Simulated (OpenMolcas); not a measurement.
# Eu³⁺ among point charges: CASSCF levels and susceptibility, part 2 of 2

How does a field of 6 point charges split the states of Eu³⁺, and what χT follows?

OpenMolcas 26.06; ANO-RCC-VDZP, DKH2, active space 6 electrons in 7 orbitals (4f), orbitals: highest spin of each parity. Surroundings: 6 point charges of -1 e arranged as an octahedron (Oh), 2.32 Å from the ion. The steps go on from the part before.

## Step 6: State interaction with spin-orbit coupling

a.inp

```
&RASSI
NrOfJobIphs=3 7 77 3
1 2 3 4 5 6 7
1 2 3 4 5 6 7 8 9 10 11 12 13 14 15 16 17 18 19 20 21 22 23 24 25 26 27
28 29 30 31 32 33 34 35 36 37 38 39 40 41 42 43 44 45 46 47 48 49 50 51
52 53 54 55 56 57 58 59 60 61 62 63 64 65 66 67 68 69 70 71 72 73 74 75
76 77
1 2 3
IphNames
JOB001
JOB002
JOB003
EJob
SpinOrbit
DIPRint=1.0
SOCoupling=1000.0
Subsets=2
Property=9
'ANGMOM' 1 'ANGMOM' 2 'ANGMOM' 3 'MLTPL  1' 1 'MLTPL  1' 2 'MLTPL  1' 3
'AMFI' 1 'AMFI' 2 'AMFI' 3
SOProperty=3
'ANGMOM' 1 'ANGMOM' 2 'ANGMOM' 3
```

Output:

```text
SPIN-FREE ENERGIES:
  (Shifted by EMIN (a.u.) =     -10837.6347974137)

 SF State       Relative EMIN(au)   Rel lowest level(eV)    D:o, cm**(-1)      L_eff

     1             0.0000000000        0.0000000000              0.0000         3.0
     2             0.0000000000        0.0000000000              0.0000         3.0
     3             0.0000000000        0.0000000000              0.0000         3.0
     4             0.0009659406        0.0262845838            211.9995         3.0
     5             0.0009659406        0.0262845838            211.9995         3.0
     6             0.0009659406        0.0262845838            211.9995         3.0
     7             0.0018685466        0.0508457445            410.0986         3.0
     8             0.1112060236        3.0260700622          24406.9010         2.0
     9             0.1112060236        3.0260700622          24406.9010         2.0
    10             0.1112060236        3.0260700622          24406.9010         2.0
    11             0.1114840157        3.0336346119          24467.9133         2.0
    12             0.1114840157        3.0336346119          24467.9133         2.0
    13             0.1264503571        3.4408895087          27752.6455         8.0
    14             0.1264503571        3.4408895087          27752.6455         8.0
    15             0.1264503571        3.4408895087          27752.6455         8.0
    16             0.1265438939        3.4434347733          27773.1745         8.0
    17             0.1265438939        3.4434347733          27773.1745         8.0
    18             0.1268198668        3.4509443803          27833.7435         8.0
    19             0.1268198668        3.4509443803          27833.7435         8.0
    20             0.1268198668        3.4509443803          27833.7435         8.0
    21             0.1272226504        3.4619046797          27922.1443         8.0
    22             0.1272226504        3.4619046797          27922.1443         8.0
    23             0.1272226504        3.4619046797          27922.1443         8.0
    24             0.1280572383        3.4846149727          28105.3152         8.0
    25             0.1280572383        3.4846149727          28105.3152         8.0
    26             0.1281011568        3.4858100563          28114.9542         8.0
    27             0.1281011568        3.4858100563          28114.9542         8.0
    28             0.1281011568        3.4858100563          28114.9542         8.0
    29             0.1281734796        3.4877780589          28130.8272         8.0
    30             0.1326672605        3.6100600668          29117.0981         4.0
    31             0.1328333475        3.6145795238          29153.5500         4.0
    32             0.1328333475        3.6145795238          29153.5500         4.0
    33             0.1328333475        3.6145795238          29153.5500         4.0
    34             0.1329590405        3.6179998049          29181.1364         4.0
    35             0.1329590405        3.6179998049          29181.1364         4.0
    36             0.1334835872        3.6322734483          29296.2611         4.0
    37             0.1334835872        3.6322734483          29296.2611         4.0
    38             0.1334835872        3.6322734483          29296.2611         4.0
    39             0.1529486494        4.1619447744          33568.3484         5.0
    40             0.1529486494        4.1619447744          33568.3484         5.0
Eigenvalues of complex Hamiltonian:
   -----------------------------------
  (Shifted by EMIN (a.u.) =     -10837.6347974137)

 SO State       Relative EMIN(au)   Rel lowest level(eV)    D:o, cm**(-1)     J-value

     1            -0.0172755118        0.0000000000              0.0000         0.0
     2            -0.0155888360        0.0458967863            370.1825         0.6
     3            -0.0155888361        0.0458967858            370.1825         1.0
     4            -0.0155888361        0.0458967859            370.1825         0.6
     5            -0.0128434296        0.1206031018            972.7296         1.8
     6            -0.0128434296        0.1206031022            972.7296         1.3
     7            -0.0123317146        0.1345275748           1085.0381         1.0
     8            -0.0123317147        0.1345275747           1085.0381         1.8
     9            -0.0123317147        0.1345275745           1085.0381         1.8
    10            -0.0086771404        0.2339736057           1887.1244         2.4
    11            -0.0084920008        0.2390115110           1927.7578         2.4
    12            -0.0084920008        0.2390115110           1927.7578         2.4
    13            -0.0084920008        0.2390115111           1927.7578         2.4
    14            -0.0083675249        0.2423986722           1955.0771         2.0
    15            -0.0083675249        0.2423986721           1955.0771         2.0
    16            -0.0083675249        0.2423986722           1955.0771         3.0
    17            -0.0042091621        0.3555534893           2867.7323         3.0
    18            -0.0042091621        0.3555534897           2867.7323         3.5
    19            -0.0042091621        0.3555534897           2867.7323         3.0
    20            -0.0036950546        0.3695430662           2980.5658         3.4
    21            -0.0036950546        0.3695430661           2980.5658         3.0
    22            -0.0035717059        0.3728995574           3007.6378         1.6
    23            -0.0035717059        0.3728995575           3007.6378         3.8
    24            -0.0035717059        0.3728995575           3007.6378         3.8
    25            -0.0034221160        0.3769701051           3040.4689         3.2
    26             0.0010947436        0.4998801159           4031.8050         4.2
    27             0.0010947436        0.4998801160           4031.8050         3.6
    28             0.0010947436        0.4998801160           4031.8050         4.2
    29             0.0011673149        0.5018548828           4047.7326         3.3
    30             0.0011673149        0.5018548828           4047.7326         4.6
    31             0.0014032239        0.5082742920           4099.5086         4.6
    32             0.0014032239        0.5082742920           4099.5086         3.7
    33             0.0014032239        0.5082742919           4099.5086         3.7
    34             0.0016536894        0.5150898068           4154.4795         4.8
    35             0.0016536894        0.5150898064           4154.4795         3.6
    36             0.0016536894        0.5150898067           4154.4795         3.6
    37             0.0066468057        0.6509594228           5250.3418         5.4
    38             0.0066468057        0.6509594222           5250.3418         4.1
    39             0.0066911440        0.6521659279           5260.0729         5.7
    40             0.0066911439        0.6521659270           5260.0729         2.1
    41             0.0066911439        0.6521659271           5260.0729         5.7
Weights of the five most important spin-orbit-free states for each spin-orbit state.

 SO State  Total energy (au)           Spin-free states, spin, and weights
 -------------------------------------------------------------------------------------------------------
    1        -0.017276       1 3.0  0.1494    3 3.0  0.1494    2 3.0  0.1494    5 3.0  0.1298    4 3.0  0.1298
    2        -0.015589       3 3.0  0.2314    2 3.0  0.2302    4 3.0  0.1311    6 3.0  0.1300    5 3.0  0.1279
    3        -0.015589       1 3.0  0.2301    3 3.0  0.2286    6 3.0  0.1312    5 3.0  0.1311    4 3.0  0.1268
    4        -0.015589       1 3.0  0.2314    2 3.0  0.2285    4 3.0  0.1312    5 3.0  0.1300    6 3.0  0.1278
    5        -0.012843       1 3.0  0.2429    3 3.0  0.2080    2 3.0  0.2036    5 3.0  0.2033    6 3.0  0.0707
    6        -0.012843       2 3.0  0.2328    3 3.0  0.2284    1 3.0  0.1935    4 3.0  0.1682    6 3.0  0.1408
    7        -0.012332       2 3.0  0.2933    5 3.0  0.2171    6 3.0  0.2170    7 3.0  0.1685    3 3.0  0.0381
    8        -0.012332       3 3.0  0.2946    4 3.0  0.2170    5 3.0  0.2042    7 3.0  0.1685    2 3.0  0.0383
    9        -0.012332       1 3.0  0.2951    4 3.0  0.2171    6 3.0  0.2042    7 3.0  0.1685    2 3.0  0.0376
   10        -0.008677       2 3.0  0.1739    3 3.0  0.1739    1 3.0  0.1739    5 3.0  0.1533    6 3.0  0.1533
   11        -0.008492       7 3.0  0.1824    1 3.0  0.1756    2 3.0  0.1754    4 3.0  0.1639    5 3.0  0.1562
   12        -0.008492       7 3.0  0.1824    1 3.0  0.1754    3 3.0  0.1754    5 3.0  0.1650    6 3.0  0.1639
```

Time for these steps: 62 s (1 thread, shared host).

Spin-free states, with their symmetry labels:

| state | degeneracy | E (cm-1) | free-ion L (%) |
| --- | --- | --- | --- |
| 7T1 | 3 | 0 | F (100) |
| 7T2 | 3 | 212 | F (100) |
| 7A2 | 1 | 410 | F (100) |
| 5T2 | 3 | 24407 | D (100) |
| 5E | 2 | 24468 | D (100) |
| 5T2 | 3 | 27753 | L (100) |
| 5E | 2 | 27773 | L (100) |
| 5T1 | 3 | 27834 | L (100) |
| 5T2 | 3 | 27922 | L (100) |
| 5E | 2 | 28105 | L (100) |
| 5T1 | 3 | 28115 | L (100) |
| 5A1 | 1 | 28131 | L (100) |
| 5A1 | 1 | 29117 | G (100) |
| 5T1 | 3 | 29154 | G (100) |
| 5E | 2 | 29181 | G (100) |
| 5T2 | 3 | 29296 | G (100) |
| 5T1 | 3 | 33568 | H (100) |
| 5T2 | 3 | 33658 | H (100) |
| 5E | 2 | 33834 | H (100) |
| 5T1 | 3 | 33873 | H (100) |

With spin-orbit coupling:

```
E (cm-1)  Degeneracy  Label  2S+1     J  abs mJ (%)
     0.0           1     A1     7  0.05     0 (100)
   370.2           3     T1     7  1.02      1 (67)
   972.7           2      E     7  2.01      2 (50)
    1085           3     T2     7  2.02      1 (66)
    1887           1     A2     7  3.00     2 (100)
    1928           3     T2     7  3.00      1 (42)
    1955           3     T1     7  3.01      3 (42)
    2868           3     T2     7  4.00      3 (58)
    2981           2      E     7  4.00      2 (50)
    3008           3     T1     7  4.00      1 (58)
    3040           1     A1     7  4.00      0 (58)
    4032           3     T1     7  5.00      3 (58)
    4048           2      E     7  5.00      2 (50)
    4100           3     T2     7  5.01      2 (33)
    4154           3     T1     7  5.00      5 (35)
    5250           2      E     7  6.00      0 (44)
    5260           3     T2     7  6.00      1 (53)
    5287           1     A2     7  6.00      2 (69)
    5383           3     T2     7  5.99      5 (41)
    5403           3     T1     7  5.99      4 (33)
    5421           1     A1     7  5.99      4 (87)
   20765           1     A1     5  0.00     0 (100)
   22308           3     T1     5  1.00      1 (67)
   24942           3     T2     5  2.00      1 (67)
```

The table of states holds 20 of 36 computed; the rest, higher up, is left out.

Powder χT (cm³ K/mol): 0.01 at 2 K, 0.03 at 5 K, 0.06 at 10 K, 0.11 at 20 K, 0.28 at 50 K, 0.55 at 100 K, 0.81 at 150 K, 1.02 at 200 K, 1.18 at 250 K, 1.31 at 300 K.

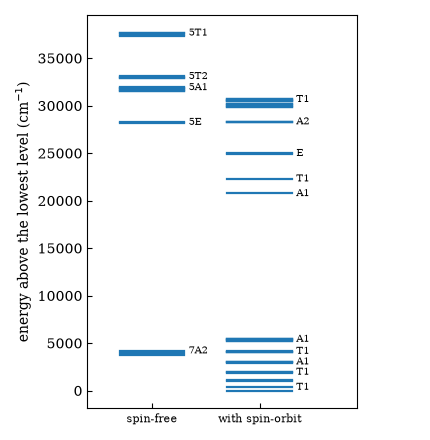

The states in the field without (left) and with (right) spin-orbit coupling.

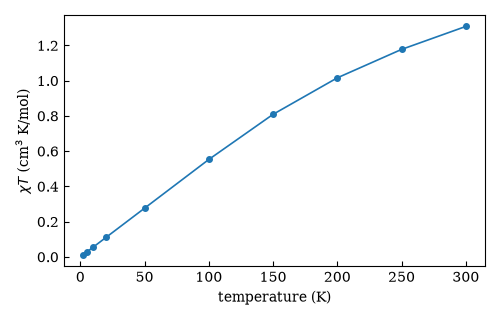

χT against temperature.

Orbitals of the lowest block (energies include the constant potential of the surroundings):

| shell | space | energy (hartree) | mean occupation | ⟨r²⟩ (bohr²) |
| --- | --- | --- | --- | --- |
| 1s | inactive | -1789.4793 | 2.000 | 0.000645 |
| 2s | inactive | -298.1934 | 2.000 | 0.0106 |
| 2p | inactive | -266.0164 | 6.000 | 0.00853 |
| 3s | inactive | -67.3466 | 2.000 | 0.0706 |
| 3p | inactive | -57.0589 | 6.000 | 0.0707 |
| 3d | inactive | -43.0265 | 10.000 | 0.0598 |
| 4s | inactive | -14.0613 | 2.000 | 0.361 |
| 4p | inactive | -10.5599 | 6.000 | 0.406 |
| 4d | inactive | -5.4993 | 10.000 | 0.496 |
| 4f | RAS2 |  | 6.000 | 0.912 |
| 5s | inactive | -1.7031 | 2.000 | 2.15 |
| 5p | inactive | -0.7328 | 6.000 | 2.80 |

## Step 7: Summary of results

What follows sums up all 2 parts.

```
                                            quantity                            value
                                              method                           CASSCF
                              spin-free ground state  7T1, 3-fold in its orbital part
first state of the same spin within the active space                  7T2 at 212 cm⁻¹
                                        lowest level                        1-fold A1
                                          next level                       370.2 cm⁻¹
                                         χT at 300 K                   1.31 cm³ K/mol
                           effective moment at 300 K                          3.23 μB
```

What this shows: The spin-free ground state (7T1) comes to 100 % from free-ion F terms and keeps the highest spin of the shell. The quintets, triplets rest on orbitals optimised for another spin in at least one step, which raises them against the optimised states. Not all states of the active space went into the spin-orbit step. High states of lower spin are left out of the spin-orbit mixing, and CASSCF puts spin-flip levels too high. This is an electrostatic model: the charges have no orbitals.

Timing: the OpenMolcas run behind this needed 62 s (wall time) on one thread (processor not recorded). The command was `OMP_NUM_THREADS=1 MOLCAS_MEM=2252 MOLCAS_PROJECT=a pymolcas a.inp > a.log`.
